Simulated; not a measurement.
# Sc3C: from a guess to a relaxed structure

The task: take a trial cell of Sc3C to zero force and stress.

Program: an electronic-structure code. Level of theory: DFT PBE, scalar-relativistic, plane waves, PAW. These are calculated values, not measurements.

### 1 The starting structure

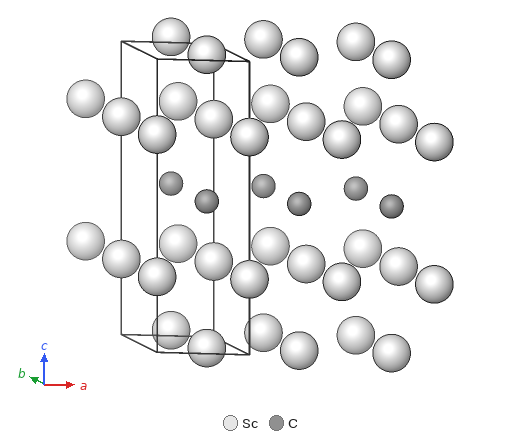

Start, viewed slightly off an axis; scandium white, carbon grey. 3×2×1 cells are drawn. Atoms on the faces are drawn again on the opposite ones.

Coordinates:

```
CELL_PARAMETERS angstrom
3.19539 0.00000 0.00000
-1.59769 2.76729 0.00000
0.00000 0.00000 10.27993
ATOMIC_POSITIONS crystal
Sc 0.66667 0.33333 0.00000
Sc 0.00000 0.00000 0.74257
Sc 0.00000 0.00000 0.25743
C 0.66667 0.33333 0.50000
```

Recipe of the guess: species swapped into a database cell of LiMg3 (P-6m2, No. 187), with C on the Li sites and Sc on the Mg sites. Lengths come from tabulated atomic sizes and are only a guess.

### 2 Probe: one point on a coarse mesh

input.yaml

```yaml
crystal:
  lattice:
    - [3.19538812, 0.0, 0.0]
    - [-1.59769406, 2.76728729, 0.0]
    - [0.0, 0.0, 10.279929]
  atoms:
    - { symbol: Sc, position: [0.66666667, 0.33333333, 0.0] }
    - { symbol: Sc, position: [0.0, 0.0, 0.7425651] }
    - { symbol: Sc, position: [0.0, 0.0, 0.2574349] }
    - { symbol: C, position: [0.66666667, 0.33333333, 0.5] }
basis:
  ecutwfc: 420
kpoints:
  mp_grid: { grid: [6, 6, 2] }
hamiltonian:
  xc: pbe
scf:
  occupations: { method: gaussian, width: 0.1 }
  lower_state_search: "off"
output:
  forces: true
  stress: true
  eigenvalues: true
```

Started as:

```bash
$ dft run input.yaml --threads 1 --pin off --max-ram 2048MiB --backend cpu --events-out ev --progress --plain --runs-dir out
```

What it wrote, cut to the lines that bear on the results:

```text
[...]
SCF converged after 8 iterations
Free energy (F): -6653.728317 eV
[...]
E sigma→0 (E₀):  -6653.709923 eV
Entropy (-TS):   -0.036788 eV (-9.197 meV/atom)
Fermi energy:    7.668766 eV
[...]
--- Forces (eV/Å), atoms counted from 1 ---
  atom   1  Sc    -0.00000000     0.00000000     0.00000000
  atom   2  Sc     0.00000000    -0.00000000    -1.73778825
  atom   3  Sc     0.00000000    -0.00000000     1.73778825
  atom   4  C      0.00000000    -0.00000000     0.00000000
[...]
--- Stress (GPa, compression-positive) ---
       -1.571155      -0.000000       0.000000
        0.000000      -1.571155       0.000000
        0.000000       0.000000     -18.182980
  P = ⅓ Tr σ = -7.1084 GPa (-71.084 kbar)
--- Band table (eV; the first three rows and the last of 14) ---
  k-point 0: bands = ["-41.9797", "-41.9785", "-41.4952", "-20.6388", "-20.5905", "-20.3975", "-20.3975", "-20.3967", "-20.3967", "-20.1030", "-19.9245", "-19.9245", "-1.7549", "3.1162", "3.7384", "5.7954", "6.7142", "8.3017", "8.9374", "9.1448", "9.1448", "9.2453", "9.2453"]
[...]
```

Wall time 2.8 s (1 thread of Arm Neoverse V1, shared host); peak memory 0.3 GiB.

From the probe: pressure -7.1 GPa, largest force 1.74 eV/Å, gap on this mesh none (metal). A guess like this is first relaxed loosely on the coarse mesh.

### 3 Coarse relaxation

input.yaml, as its differences from that of step 2:

```diff
@@ -23 +23,6 @@
   eigenvalues: true
+relax:
+  adjacent_minimum: "off"
+  f_tol: 0.04
+  max_steps: 70
+  cell: { stress_tol: 0.4 }
```

Started as:

```bash
$ dft run input.yaml --threads 1 --pin off --max-ram 2048MiB --backend cpu --events-out ev --progress --plain --runs-dir out
```

What it wrote:

```text
Warning: RAYON_NUM_THREADS=1 ignored (pool sized by the plan → 1); use --threads N
Engine: dft, aarch64-unknown-linux-gnu
Pseudopotentials: kind: paw
Pseudopotential: Sc, paw, valence charge 11, recommended cutoff 420 eV (normal), Sc.paw
Pseudopotential: C, paw, valence charge 4, recommended cutoff 420 eV (normal), C.paw
Functional definition: PBE
  parameter kappa = 0.804
  parameter beta = 0.06672455060314922
  exchange = pbe_x(kappa = kappa, mu = beta*pi^2/3)
  correlation = pbe_c(beta = beta)
Crystal: 4 atoms, lattice volume = 90.901 Å³
Basis set: ecut = 420 eV, 1799 PW (Γ), exchange–correlation on 48×48×144 points (8 copies of the dense FFT grid, shifted against one another)
Bands: 23, of which v1, the nominal top of the filled ones, is band 19 counted from 1 (18 counted from 0)
Symmetry: 12 space group operations
Space group: P-6m2 (ITA 187), of the structure as read, at distance tolerance 4.5e-5 Å
k-points: 14 of 72 (time reversal used)
Non-local potential: Sc, projectors of the file, l = 0: 3, l = 1: 2, l = 2: 3, l = 3: 1
Non-local potential: C, projectors of the file, l = 0: 2, l = 1: 2, l = 2: 1
PAW form: soft (Blöchl's): semilocal exchange-correlation on the pseudo side does not see the compensation charge
PAW one-centre angular grid: Sc, 590 points (default); XC on 64 Gauss nodes
PAW one-centre angular grid: C, 110 points (default); XC on 64 Gauss nodes
Initial density: superposition of atomic densities (neutral atoms: chi_scale 0, normalization atom), corrected by the library's trained network
Initial wavefunctions: pseudopotential atomic-orbital guess
Functional: x = pbe(κ = 0.804, μ = 0.2195149727645171), c = pbe(β = 0.06672455060314922)
SCF iter   1: F=—  HF=-6653.741289 eV  |F-HF|=—  |Δ(HF+E_count)|=         —  Δρ=6.16e-3  dr2=3.23e-1  ethr=1.77e-3  ⟨swp⟩=4.1  Hψ=1284  notcnv=0
preconditioner: auto → Kerker (q_TF=auto, 2.349 Å⁻¹)  [metal: Δε(μ)=0.034 eV  Ē_g=3.201 eV  σ=0.100 eV  W_gap=0.19  n_scr=12 (ndim 8)  ℏωp=14.0 eV  f_vac=0.000  D(μ)=6.27/eV (n_scr^D=64)]
SCF iter   2: F=—  HF=-6653.730464 eV  |F-HF|=—  |Δ(HF+E_count)|=   1.08e-2  Δρ=2.28e-3  dr2=4.27e-2  ethr=8.73e-4  ⟨swp⟩=1.0  Hψ=434  notcnv=0  defer=1
SCF iter   3: F=—  HF=-6653.728735 eV  |F-HF|=—  |Δ(HF+E_count)|=   1.73e-3  Δρ=1.03e-3  dr2=3.03e-3  ethr=1.15e-4  ⟨swp⟩=1.0  Hψ=316  notcnv=0  defer=1
SCF iter   4: F=—  HF=-6653.728308 eV  |F-HF|=—  |Δ(HF+E_count)|=   4.27e-4  Δρ=2.35e-4  dr2=3.96e-4  ethr=8.19e-6  ⟨swp⟩=2.0  Hψ=365  notcnv=0  defer=1
SCF iter   5: F=—  HF=-6653.728285 eV  |F-HF|=—  |Δ(HF+E_count)|=   2.21e-5  Δρ=9.76e-5  dr2=1.42e-5  ethr=1.07e-6  ⟨swp⟩=1.1  Hψ=322  notcnv=0  defer=1
SCF iter   6: F=—  HF=-6653.728317 eV  |F-HF|=—  |Δ(HF+E_count)|=   3.18e-5  Δρ=2.30e-5  dr2=1.01e-6  ethr=3.83e-8  ⟨swp⟩=2.0  Hψ=408  notcnv=0  defer=1
SCF iter   7: F=—  HF=-6653.728317 eV  |F-HF|=—  |Δ(HF+E_count)|=   8.93e-8  Δρ=6.16e-6  dr2=1.80e-7  ethr=2.70e-10  ⟨swp⟩=5.9  Hψ=1188  notcnv=0
SCF iter   8: F=-6653.728317 eV  HF=-6653.728317 eV  |F-HF|=3.25e-9  |Δ(HF+E_count)|=   2.88e-9  Δρ=1.93e-6  dr2=6.25e-9  ethr=2.70e-10  ⟨swp⟩=3.1  Hψ=926  notcnv=0
SCF 1 converged in 8 iterations: F = -6653.728317 eV  dr2 = 6.25e-9
relax step   1: F+E_penalty+E_count = -6653.72831724 eV  Δ(F+E_penalty+E_count) = +0.000e0 eV  max|allowed force component| = 1.738e0 eV/Å  Δτ_max = 0.0000 Å  P = -7.108 GPa  Ω = 90.901 Å³  (8 SCF iters, dr2 threshold 1.00e-7 eV, accepted)
Crystal: 4 atoms, lattice volume = 85.883 Å³
Basis set: ecut = 420 eV, 1701 PW (Γ), exchange–correlation on 48×48×144 points (8 copies of the dense FFT grid, shifted against one another)
Initial density: handed on by an earlier stage of this run
Initial wavefunctions: those handed on with the density
SCF iter   1: F=—  HF=-6654.986315 eV  |F-HF|=—  |Δ(HF+E_count)|=         —  Δρ=2.17e-2  dr2=3.29e0  ethr=3.10e-3  ⟨swp⟩=7.7  Hψ=1613  notcnv=0
preconditioner: auto → Kerker (q_TF=auto, 2.371 Å⁻¹)  [metal: Δε(μ)=0.031 eV  Ē_g=3.424 eV  σ=0.100 eV  W_gap=0.17  n_scr=24 (ndim 8)  ℏωp=14.4 eV  f_vac=0.000  D(μ)=7.63/eV (n_scr^D=96)]
SCF iter   2: F=—  HF=-6654.898136 eV  |F-HF|=—  |Δ(HF+E_count)|=   8.82e-2  Δρ=8.63e-3  dr2=4.67e-1  ethr=3.10e-3  ⟨swp⟩=1.0  Hψ=434  notcnv=0
SCF iter   3: F=—  HF=-6654.874824 eV  |F-HF|=—  |Δ(HF+E_count)|=   2.33e-2  Δρ=2.29e-3  dr2=4.48e-2  ethr=1.26e-3  ⟨swp⟩=1.6  Hψ=326  notcnv=0
SCF iter   4: F=—  HF=-6654.872587 eV  |F-HF|=—  |Δ(HF+E_count)|=   2.24e-3  Δρ=7.08e-4  dr2=6.59e-4  ethr=1.21e-4  ⟨swp⟩=1.1  Hψ=317  notcnv=0
SCF iter   5: F=—  HF=-6654.872487 eV  |F-HF|=—  |Δ(HF+E_count)|=   1.00e-4  Δρ=2.46e-4  dr2=2.70e-4  ethr=1.78e-6  ⟨swp⟩=2.0  Hψ=396  notcnv=0
SCF iter   6: F=—  HF=-6654.872473 eV  |F-HF|=—  |Δ(HF+E_count)|=   1.36e-5  Δρ=2.40e-5  dr2=1.28e-6  ethr=7.29e-7  ⟨swp⟩=1.0  Hψ=322  notcnv=0  defer=4
SCF iter   7: F=—  HF=-6654.872473 eV  |F-HF|=—  |Δ(HF+E_count)|=   4.50e-8  Δρ=9.43e-6  dr2=4.38e-7  ethr=1.08e-9  ⟨swp⟩=6.1  Hψ=1303  notcnv=0
SCF iter   8: F=-6654.872473 eV  HF=-6654.872473 eV  |F-HF|=5.41e-8  |Δ(HF+E_count)|=   1.64e-8  Δρ=2.80e-6  dr2=5.81e-8  ethr=1.08e-9  ⟨swp⟩=3.1  Hψ=909  notcnv=0
SCF 2 converged in 8 iterations: F = -6654.872473 eV  dr2 = 5.81e-8
relax step   2: F+E_penalty+E_count = -6654.87247297 eV  Δ(F+E_penalty+E_count) = -1.144e0 eV  max|allowed force component| = 1.971e0 eV/Å  Δτ_max = 0.1706 Å  P = -7.442 GPa  Ω = 85.883 Å³  energy of the carried Pulay correction = +2.074e-3 eV  (8 SCF iters, dr2 threshold 4.00e-7 eV, accepted)
Crystal: 4 atoms, lattice volume = 80.822 Å³
Basis set: ecut = 420 eV, 1555 PW (Γ), exchange–correlation on 48×48×144 points (8 copies of the dense FFT grid, shifted against one another)
SCF iter   1: F=—  HF=-6656.390181 eV  |F-HF|=—  |Δ(HF+E_count)|=         —  Δρ=4.23e-2  dr2=9.29e0  ethr=3.10e-3  ⟨swp⟩=7.3  Hψ=1607  notcnv=0
preconditioner: auto → Kerker (q_TF=auto, 2.395 Å⁻¹)  [metal: Δε(μ)=0.069 eV  Ē_g=3.634 eV  σ=0.100 eV  W_gap=0.37  n_scr=24 (ndim 8)  ℏωp=14.9 eV  f_vac=0.000  D(μ)=6.65/eV (n_scr^D=64)]
SCF iter   2: F=—  HF=-6656.109070 eV  |F-HF|=—  |Δ(HF+E_count)|=   2.81e-1  Δρ=1.53e-2  dr2=1.23e0  ethr=3.10e-3  ⟨swp⟩=1.3  Hψ=439  notcnv=0
SCF iter   3: F=—  HF=-6656.056329 eV  |F-HF|=—  |Δ(HF+E_count)|=   5.27e-2  Δρ=3.64e-3  dr2=4.88e-2  ethr=3.10e-3  ⟨swp⟩=1.4  Hψ=327  notcnv=0
SCF iter   4: F=—  HF=-6656.052771 eV  |F-HF|=—  |Δ(HF+E_count)|=   3.56e-3  Δρ=8.20e-4  dr2=1.07e-3  ethr=1.32e-4  ⟨swp⟩=1.4  Hψ=381  notcnv=0  defer=1
SCF iter   5: F=—  HF=-6656.052646 eV  |F-HF|=—  |Δ(HF+E_count)|=   1.25e-4  Δρ=2.48e-4  dr2=1.60e-4  ethr=2.89e-6  ⟨swp⟩=1.9  Hψ=388  notcnv=0  defer=1
SCF iter   6: F=—  HF=-6656.052639 eV  |F-HF|=—  |Δ(HF+E_count)|=   6.98e-6  Δρ=6.47e-5  dr2=1.29e-5  ethr=4.32e-7  ⟨swp⟩=1.2  Hψ=323  notcnv=0  defer=3
SCF iter   7: F=—  HF=-6656.052638 eV  |F-HF|=—  |Δ(HF+E_count)|=   8.58e-7  Δρ=1.69e-5  dr2=5.85e-7  ethr=3.50e-8  ⟨swp⟩=1.1  Hψ=319  notcnv=0  defer=3
SCF iter   8: F=-6656.052638 eV  HF=-6656.052638 eV  |F-HF|=2.03e-9  |Δ(HF+E_count)|=   4.53e-8  Δρ=2.80e-6  dr2=7.73e-9  ethr=1.08e-9  ⟨swp⟩=4.6  Hψ=1095  notcnv=0
SCF 3 converged in 8 iterations: F = -6656.052638 eV  dr2 = 7.73e-9
relax step   3: F+E_penalty+E_count = -6656.05263820 eV  Δ(F+E_penalty+E_count) = -1.180e0 eV  max|allowed force component| = 2.306e0 eV/Å  Δτ_max = 0.1726 Å  P = -6.011 GPa  Ω = 80.822 Å³  energy of the carried Pulay correction = +4.288e-3 eV  (8 SCF iters, dr2 threshold 4.00e-7 eV, accepted)
[... 13 lines left out ...]
relax step   4: F+E_penalty+E_count = -6657.30470086 eV  Δ(F+E_penalty+E_count) = -1.252e0 eV  max|allowed force component| = 2.445e0 eV/Å  Δτ_max = 0.1954 Å  P = -3.136 GPa  Ω = 77.158 Å³  energy of the carried Pulay correction = +5.976e-3 eV  (9 SCF iters, dr2 threshold 4.00e-7 eV, accepted)
[... 14 lines left out ...]
relax step   5: F+E_penalty+E_count = -6658.43412817 eV  Δ(F+E_penalty+E_count) = -1.129e0 eV  max|allowed force component| = 1.810e0 eV/Å  Δτ_max = 0.1941 Å  P = +1.148 GPa  Ω = 74.719 Å³  energy of the carried Pulay correction = +7.140e-3 eV  (10 SCF iters, dr2 threshold 4.00e-7 eV, accepted)
[... 13 lines left out ...]
relax step   6: F+E_penalty+E_count = -6658.59183681 eV  Δ(F+E_penalty+E_count) = -1.577e-1 eV  max|allowed force component| = 1.517e0 eV/Å  Δτ_max = 0.1950 Å  P = +4.001 GPa  Ω = 75.706 Å³  energy of the carried Pulay correction = +6.665e-3 eV  (8 SCF iters, dr2 threshold 4.00e-7 eV, accepted)
[... 11 lines left out ...]
relax step   7: F+E_penalty+E_count = -6658.70845791 eV  Δ(F+E_penalty+E_count) = -1.166e-1 eV  max|allowed force component| = 4.163e-2 eV/Å  Δτ_max = 0.0954 Å  P = +1.289 GPa  Ω = 76.202 Å³  energy of the carried Pulay correction = +6.428e-3 eV  (7 SCF iters, dr2 threshold 4.00e-7 eV, accepted)
[... 11 lines left out ...]
relax step   8: F+E_penalty+E_count = -6658.71318694 eV  Δ(F+E_penalty+E_count) = -4.729e-3 eV  max|allowed force component| = 2.313e-2 eV/Å  Δτ_max = 0.0085 Å  P = +0.648 GPa  Ω = 76.943 Å³  energy of the carried Pulay correction = +6.077e-3 eV  (6 SCF iters, dr2 threshold 4.00e-7 eV, accepted)
[... 13 lines left out ...]
relax step   9: F+E_penalty+E_count = -6658.71450748 eV  Δ(F+E_penalty+E_count) = -1.321e-3 eV  max|allowed force component| = 2.832e-3 eV/Å  Δτ_max = 0.0081 Å  P = +0.038 GPa  Ω = 77.667 Å³  energy of the carried Pulay correction = +5.737e-3 eV  (6 SCF iters, dr2 threshold 4.00e-7 eV, accepted)
Basis set: ecut = 420 eV, 1539 PW (Γ), exchange–correlation on 48×48×120 points (8 copies of the dense FFT grid, shifted against one another)
Initial wavefunctions: pseudopotential atomic-orbital guess (no wavefunctions were taken with the density)
iter 1 solved again at ethr=4.71e-8 eV; its pass at ethr=3.10e-3 eV (dr2=1.74e-5 eV) is discarded
SCF iter   1: F=—  HF=-6658.713710 eV  |F-HF|=—  |Δ(HF+E_count)|=         —  Δρ=1.90e-4  dr2=2.85e-6  ethr=4.71e-8  ⟨swp⟩=2.9  Hψ=2026  notcnv=0
preconditioner: auto → Kerker (q_TF=auto, 2.411 Å⁻¹)  [metal: Δε(μ)=0.029 eV  Ē_g=3.869 eV  σ=0.100 eV  W_gap=0.16  n_scr=24 (ndim 8)  ℏωp=15.2 eV  f_vac=0.000  D(μ)=5.44/eV (n_scr^D=50)]
SCF iter   2: F=—  HF=-6658.713730 eV  |F-HF|=—  |Δ(HF+E_count)|=   2.02e-5  Δρ=1.00e-4  dr2=7.96e-7  ethr=7.72e-9  ⟨swp⟩=2.1  Hψ=387  notcnv=0
SCF iter   3: F=—  HF=-6658.713735 eV  |F-HF|=—  |Δ(HF+E_count)|=   4.97e-6  Δρ=5.30e-6  dr2=7.24e-9  ethr=2.15e-9  ⟨swp⟩=2.9  Hψ=592  notcnv=0
iter 4 did not close the SCF: its close was put off for the readings that it lacked (scf_convergence_deferred on its scf_iter line)
SCF iter   4: F=-6658.713735 eV  HF=-6658.713735 eV  |F-HF|=1.09e-11  |Δ(HF+E_count)|=   9.75e-9  Δρ=9.71e-7  dr2=5.29e-10  ethr=1.96e-11  ⟨swp⟩=2.0  Hψ=405  notcnv=0
iter 5 did not close the SCF: its close was put off for the readings that it lacked (scf_convergence_deferred on its scf_iter line)
SCF iter   5: F=-6658.713735 eV  HF=-6658.713735 eV  |F-HF|=2.73e-11  |Δ(HF+E_count)|=  1.67e-10  Δρ=2.60e-7  dr2=8.31e-11  ethr=1.43e-12  ⟨swp⟩=2.4  Hψ=407  notcnv=0
SCF iter   6: F=-6658.713735 eV  HF=-6658.713735 eV  |F-HF|=1.82e-12  |Δ(HF+E_count)|=  4.55e-12  Δρ=5.72e-8  dr2=3.66e-12  ethr=1.00e-12  ⟨swp⟩=2.0  Hψ=764  notcnv=0
SCF 10 converged in 6 iterations: F = -6658.713735 eV  dr2 = 3.66e-12
relax step  10: F+E_penalty+E_count = -6658.71373480 eV  Δ(F+E_penalty+E_count) = +7.727e-4 eV  max|allowed force component| = 3.077e-3 eV/Å  Δτ_max = 0.0000 Å  P = +0.028 GPa  Ω = 77.667 Å³  stress off target by 6.96e-2 GPa  SCF on the basis re-selected at this cell (its energy is not comparable with the rows above)  (6 SCF iters)
basis re-selected at this cell: Δ(F+E_penalty+E_count) = +7.727e-4 eV, ΔP = -0.010 GPa vs the last step (what re-selecting the basis moved, of the pressure what is left beyond the Pulay correction that the steps carried, after the strain that the cell walked since its last selection, with what the two solves' SCF thresholds leave and, on support functions, any second-order correction that the steps lacked; it is no measure of the basis error at this ecutwfc). The dense FFT grid was sized anew with the basis: this SCF ran on 24×24×60 points, the steps before it on 24×24×72, so part of this shift can come from that change (see relax.cell in the input reference). This SCF's stress stands 6.96e-2 GPa from its target on what of the cell is left free (relax.cell.stress_tol is 4.00e-1 GPa) and its largest allowed force component is 3.08e-3 eV/Å (relax.f_tol is 4.00e-2 eV/Å): within both
SCF converged after 6 iterations
Free energy (F): -6658.713735 eV
Harris-Foulkes:  -6658.713735 eV  (|F-HF|=1.82e-12)
Internal energy: -6658.686529 eV  (E = F + TS)
E sigma→0 (E₀):  -6658.700132 eV
Entropy (-TS):   -0.027206 eV (-6.802 meV/atom)
Fermi energy:    9.515223 eV
--- Per-component energies (eV) ---
  E_band       = -479.906848
  E_kinetic    = 870.234557
  E_local      = -2733.975350  (includes V_loc(G=0)·N_el)
  E_nonlocal   = 274.056841
  E_hartree    = 955.240059
  E_xc         = -361.509641
  E_vxc        = -447.629800  (∫ρ·V_xc dr)
  E_paw        = -2964.485750  (= ΣΔE_a)
  E_vpaw       = -353.073274  (= ΣTr[D̂ρ^β])
  E_aug_tail   = 0.000040  (compensation charges beyond the density's cutoff)
  E_ewald      = -2698.247283
  E_smearing   = -0.027206  (= −TS)
  E_closure    = 0.000000  (closes the sum)
  Σ components = -6658.713735   (vs F -6658.713735, Δ=0.00e0)
--- Forces (eV/Å), atoms counted from 1 ---
  atom   1  Sc     0.00000000    -0.00000000    -0.00000000
  atom   2  Sc     0.00000000     0.00000000     0.00307750
  atom   3  Sc     0.00000000     0.00000000    -0.00307750
  atom   4  C     -0.00000000     0.00000000    -0.00000000
  max |Σ_I F_I| component: 1.85e-16 eV/Å
--- Stress (GPa, compression-positive) ---
        0.069568       0.000000       0.000000
        0.000000       0.069568       0.000000
        0.000000       0.000000      -0.054688
  P = ⅓ Tr σ = 0.0281 GPa (0.281 kbar)
--- Band table (eV; the first three rows and the last of 14) ---
  k-point 0: bands = ["-40.0540", "-39.5679", "-39.4584", "-18.6932", "-18.5802", "-18.5221", "-18.5221", "-18.0404", "-18.0404", "-17.9562", "-17.9562", "-17.8706", "-0.3175", "5.5219", "5.6065", "8.5860", "8.5860", "9.1295", "9.4828", "10.4169", "11.1893", "11.1893", "11.5986"]
  k-point 1: bands = ["-40.0539", "-39.5683", "-39.4580", "-18.7402", "-18.5221", "-18.5221", "-18.5194", "-18.0407", "-18.0407", "-17.9560", "-17.9560", "-17.8846", "-0.3054", "4.8448", "6.7778", "8.1583", "8.5897", "8.5897", "9.9261", "10.2889", "11.1827", "11.1827", "11.5361"]
  k-point 2: bands = ["-40.0455", "-39.5585", "-39.4496", "-18.6818", "-18.6065", "-18.5464", "-18.5380", "-18.1220", "-18.0588", "-18.0266", "-17.9724", "-17.8643", "-0.0535", "5.9341", "6.0932", "7.9765", "8.5727", "9.2228", "9.3763", "10.4566", "10.8460", "11.3267", "11.5377"]
  k-point 13: bands = ["-40.0156", "-39.5253", "-39.4186", "-18.7109", "-18.7070", "-18.6445", "-18.5021", "-18.2699", "-18.2497", "-18.1610", "-18.1401", "-17.8388", "0.9056", "6.3391", "7.6710", "7.7952", "9.2578", "9.2615", "9.4880", "10.0457", "10.1525", "10.2082", "11.5355"]
--- Relaxed structure (9 steps of the walk, 9 accepted, 1 SCFs on fresh bases) ---
  F+E_penalty+E_count = -6658.71373480 eV   max|allowed force component| = 3.077e-3 eV/Å   (the final SCF, on the basis selected at the relaxed cell)
  cell:  # Å, volume = 77.6673 Å³
    - [3.3002954127650885, 1.1647048987324187e-17, 7.299730670655519e-34]
    - [-1.6501477063825443, 2.858139667447816, -2.069427284934735e-34]
    - [1.76130512522145e-33, 5.8710170840715005e-34, 8.233827478606408]
  atoms:
    - { symbol: Sc, position: [0.6666666666666666, 0.3333333333333333, 6.749943412943055e-19] }
    - { symbol: Sc, position: [1.8503717008154225e-17, -1.8503717008154225e-17, 0.6599860561238203] }
    - { symbol: Sc, position: [1.8503717008154225e-17, -1.8503717008154225e-17, 0.3400139438761797] }
    - { symbol: C, position: [0.6666666666666666, 0.3333333333333333, 0.5] }
```

Wall time 32 s (1 thread of Arm Neoverse V1, shared host); peak memory 0.33 GiB.

Step by step:

| step | E - E(step 1) (eV/cell) | largest force component (eV/Å) | pressure (GPa) | volume (Å³) |
| --- | --- | --- | --- | --- |
| 1 | 0.0000 | 1.7378 | -7.11 | 90.90 |
| 2 | -1.1442 | 1.9707 | -7.44 | 85.88 |
| 3 | -2.3243 | 2.3057 | -6.01 | 80.82 |
| 4 | -3.5764 | 2.4450 | -3.14 | 77.16 |
| 5 | -4.7058 | 1.8096 | 1.15 | 74.72 |
| 6 | -4.8635 | 1.5169 | 4.00 | 75.71 |
| 7 | -4.9801 | 0.0416 | 1.29 | 76.20 |
| 8 | -4.9849 | 0.0231 | 0.65 | 76.94 |
| 9 | -4.9862 | 0.0028 | 0.04 | 77.67 |
| 10 | -4.9854 | 0.0031 | 0.03 | 77.67 |

Step 1 is the start. Step 10 repeats the geometry before it on a plane-wave basis chosen anew for that cell, so its energy need not be comparable with the rows above.

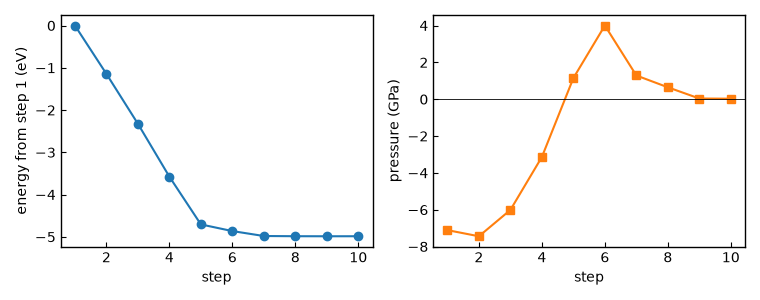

Energy and pressure along the relaxation.

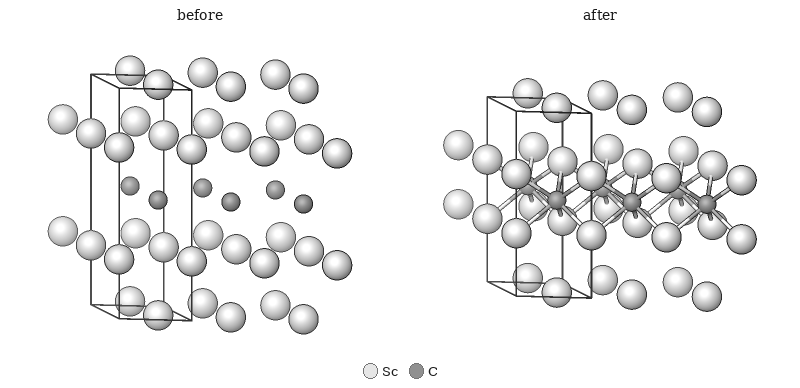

Before and after, at one scale.

|  | before | after | change |
| --- | --- | --- | --- |
| a (Å) | 3.195 | 3.300 | +3.3 % |
| b (Å) | 3.195 | 3.300 | +3.3 % |
| c (Å) | 10.280 | 8.234 | -19.9 % |
| volume (Å³/atom) | 22.73 | 19.42 | -14.6 % |
| shortest distance (Å) | 3.102 | 2.316 | -25.3 % |
| space group (0.01 Å) | P-6m2 | P-6m2 | same |

The run keeps the 12 symmetry operations of the start, so it could not have lowered the symmetry.

(Continued in part 2 of 2.)
